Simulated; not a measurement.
# Charge states of Rb_Ge in Ge₃N₄

Rb on a Ge site (Rb_Ge) in Ge₃N₄ (P6₃/m), in a supercell of 56 atoms. The total energies were computed with PBEsol. Formation energies are given with chemical potentials of the pure elements. For Ge that is the Ge-rich limit. Other conditions shift all charge states alike, by an amount that depends on the compounds of Rb too. Each straight piece belongs to one charge state, whose charge is the slope; dots mark the transition levels.

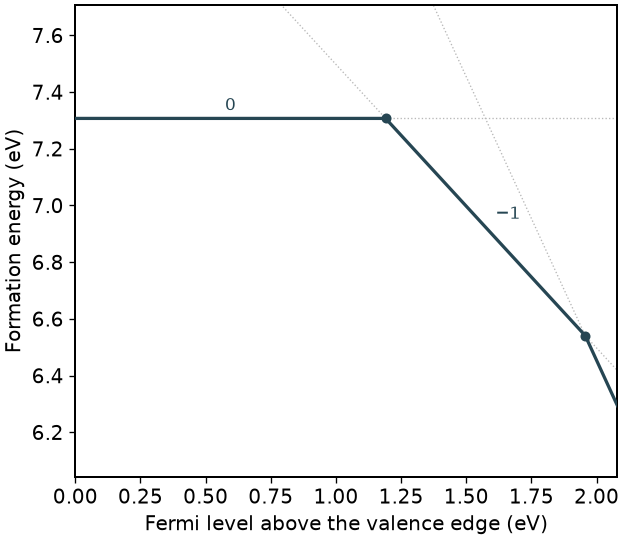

## Exercises

1. Where is the level ε(0/−1)?

## Answers

1. 1.19 eV above the valence edge, which is 0.89 eV below the conduction edge.

Levels within about 0.2 eV of a band edge can't be told from shallow ones in a cell of 56 atoms. Charge states from +1 to −2 were run. Charged states carry corrections for the periodic images and the potential's zero, of up to 0.58 eV. PBEsol gives a gap of 2.08 eV, probably less than the measured one, and it can misplace deep levels by several tenths of an eV. Rb is taken from the pure element. If one of its compounds is more stable under these conditions, the defect costs more, by the same amount in every charge state. Whether Ge₃N₄ takes this structure at room conditions isn't tested here.

Wall times in the study that this comes from, which may hold more runs than are used here, all on 4 threads of Arm Neoverse V1, shared host:

| run | level | formula | atoms | charge | k-mesh | cutoff | runs | wall time |
| --- | --- | --- | --- | --- | --- | --- | --- | --- |
| relaxation of atoms | PBEsol, spin-polarised | RbGe23N32 | 56 | -2 to +1 | 1×1×1 | 420 eV | 5 | 5.5 to 17 min each |
| relaxation of atoms | PBEsol | RbGe23N32 | 56 | -1 to +1 | 1×1×1 | 420 eV | 2 | 2.9 to 4 min each |
| relaxation of atoms | PBEsol | Ge3N4 | 28 | 0 | 1×1×2 | 420 eV | 1 | 10 s |
| SCF and bands | PBEsol | Ge3N4 | 14 | 0 | 4×4×9 | 420 eV | 2 | 89 to 91 s each |
| SCF and fields at the nuclei, from a saved state | PBEsol, spin-polarised | RbGe23N32 | 56 | -2 to +1 | 2×2×2 | 420 eV | 5 | 2.8 to 3.4 min each |
| SCF, from a saved state | PBEsol, spin-polarised | RbGe23N32 | 56 | 0 | 2×2×2 | 420 eV | 5 | 3.2 to 4.5 min each |
| SCF, from a saved state | PBEsol | RbGe23N32 | 56 | -1 to +1 | 2×2×2 | 420 eV | 2 | 79 to 87 s each |
| SCF | PBEsol | Ge3N4 | 28 | 0 | 2×2×4 | 420 eV | 1 | 20 s |
| place-levels (post-processing) | PBEsol | RbGe23N32 | 56 | 0 | – | – | 1 | 0.77 s |

Each time is that of one step. Some steps read the files of earlier runs, which need not all be listed here.
